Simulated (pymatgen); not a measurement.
# V₃Au: X-ray and neutron lines compared

V₃Au, cubic, space group Pm3̄m (No. 221), with a = 3.964 Å. The two patterns below are simulations from the same structure, for Cu Kα₁ radiation (1.5406 Å) and neutrons of 1 Å (without magnetic scattering). The axis d doesn’t depend on the wavelength, so lines of the same planes stand at the same place.

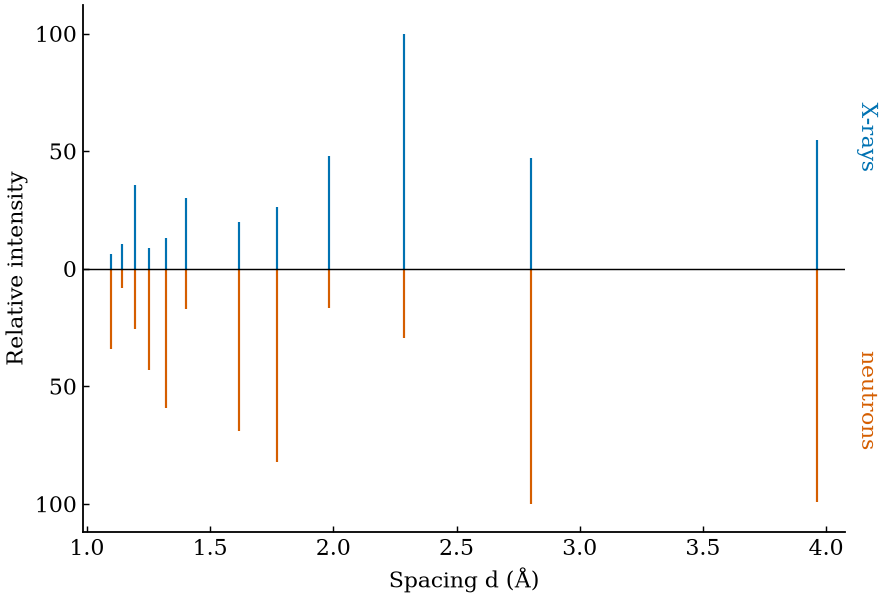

In the range that both cover, (111) (d = 2.289 Å) is the strongest line with X-rays and (110) (d = 2.803 Å) with neutrons. (210) goes from 26 % with X-rays to 82 % with neutrons. (111) goes from 100 % with X-rays to 29 % with neutrons. X-rays scatter from electrons, so Au with 79 of them outweighs V with 23, and the atoms' scattering falls off towards small d. Neutrons scatter from nuclei, without such a fall-off, and with scattering lengths that have nothing to do with the number of electrons: 7.6 fm for Au and −0.4 fm for V. The negative sign of V means a phase opposite to that of the other nuclei. Both patterns are scaled to their strongest line in the range shown; lines under about 2 % are missing.

Run times and hardware (pymatgen, V3Au), all on 1 thread of Arm Neoverse V2, shared host:

| run | wall time |
| --- | --- |
| X-ray powder pattern | 1.3 s |
| neutron powder pattern | 1.3 s |
